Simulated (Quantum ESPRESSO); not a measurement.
# Vibrational spectrum of crystalline K

K, cubic, space group Im3̄m (No. 229), with a = 5.285 Å. The plot shows phonons computed with PBE in Quantum ESPRESSO by linear response on a 4 × 4 × 4 mesh of wavevectors (a plane-wave cutoff of 1007 eV and 12 × 12 × 12 k-points), at the computed lattice constants. The density of states beside it is slightly smoothed.

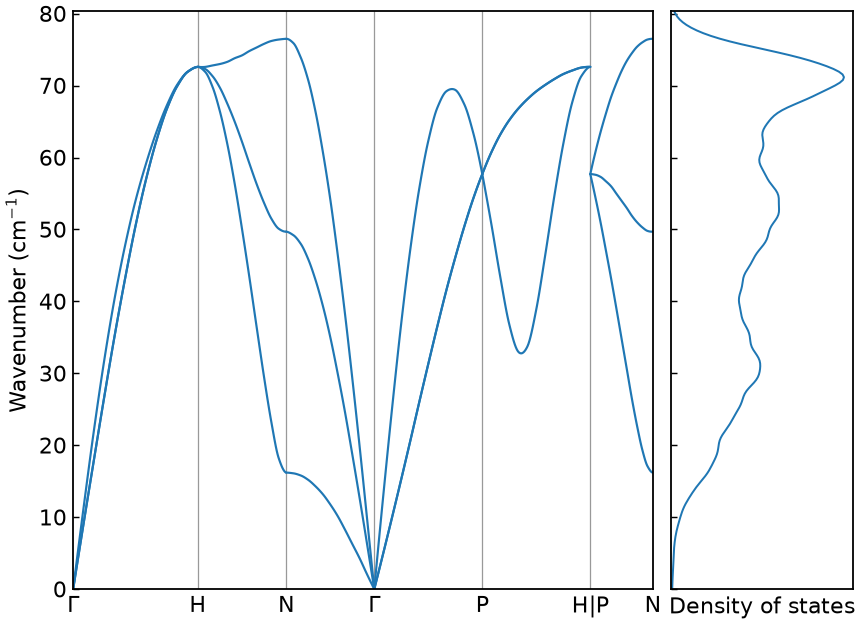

## Read from the plot

1. Which of the acoustic branches coincide along a line from Γ?
2. What do the slopes of the acoustic branches at Γ tell?
3. What is the highest frequency on the path, in cm⁻¹ and in meV?
4. How many atoms does the primitive cell hold, judging by the number of branches?

## Answers

1. Along Γ–P, for example, the two lowest branches coincide: they are the transverse acoustic pair, which reaches 57.7 cm⁻¹ at P.
2. The slopes of the acoustic branches next to Γ give speeds of sound towards H of 1.7 km/s for the two transverse waves and 2.1 km/s for the longitudinal one.
3. 76.5 cm⁻¹, which is 9.5 meV.
4. One: there are 3 branches, three for each atom.

Wall times in the study that this comes from, which may hold more runs than are used here (PBE, K, 1 atom, k-mesh 12×12×12, cutoff 74 Ry, q-mesh 4×4×4), on shared hosts:

| program | run | hardware | wall time |
| --- | --- | --- | --- |
| Quantum ESPRESSO's ph.x | phonons by linear response | 4 MPI ranks of Intel Xeon at 2.70GHz | 64 min |
| Quantum ESPRESSO's matdyn.x | phonon dispersion | 1 thread of Intel Xeon at 2.70GHz | 0.71 s |

Each time is that of one step. Some steps read the files of earlier runs, which need not all be listed here.

[This study's Quantum ESPRESSO runs used version 7.5.]
